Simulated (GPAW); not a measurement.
# What local fields do to KBr

KBr (space group Fm3̄m, No. 225), a = 6.600 Å. GPAW computed the response with LDA, with local fields in the random-phase approximation (RPA), on a mesh of 14 × 14 × 14 k-points, with Lorentzian lines of 0.20 eV full width, widened afterwards by a Gaussian of 0.28 eV to dampen the ripples of the k-mesh.

An outer field makes the electrons answer unevenly within the cell, and that unevenness acts back on them. Leaving it out gives the dashed curve.

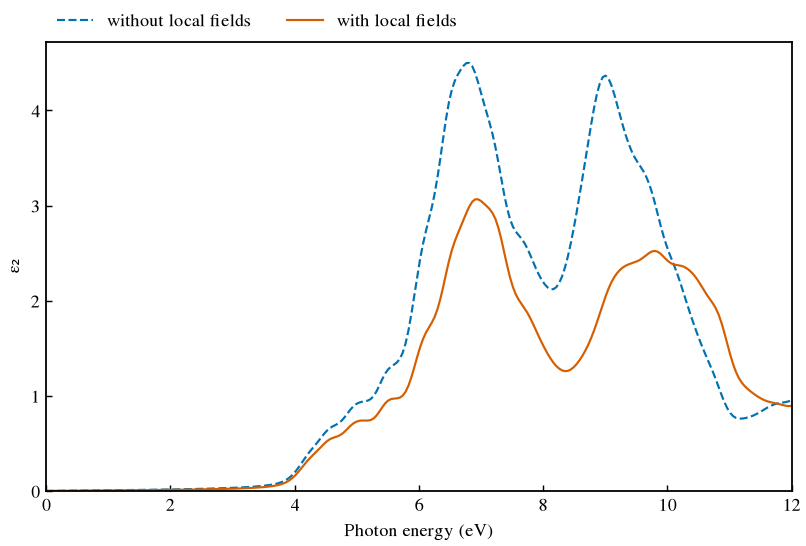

Local fields take the electrons' dielectric constant ε∞ from 2.95 to 2.46, a change of −16.6 %. Over the range shown they shrink the area under ε₂ by 26 %. The tallest peak of ε₂ stays near 7.0 eV while its height goes from 4.50 to 3.07.

Small bumps, above all near the onset, can be left over from the k-mesh. No excitons are included, and in a crystal with so wide a gap they dominate the measured onset. LDA as a rule gives too small a gap, so direct absorption probably starts at a higher energy in the real crystal.

Wall times in the study that this comes from, which may hold more runs than are used here (GPAW, LDA, KBr, 2 atoms, cutoff 450 eV), all on 1 thread of Intel Xeon Platinum 8375C at 2.90GHz (Ice Lake), shared host:

| run | k-mesh | local-field cutoff | wall time |
| --- | --- | --- | --- |
| SCF | 6×6×6 | – | 4.9 s |
| states at fixed density | 14×14×14 | – | 2.3 min |
| dielectric function | 14×14×14 | 120 eV | 32 s |

Each time is that of one step. Some steps read the files of earlier runs, which need not all be listed here.
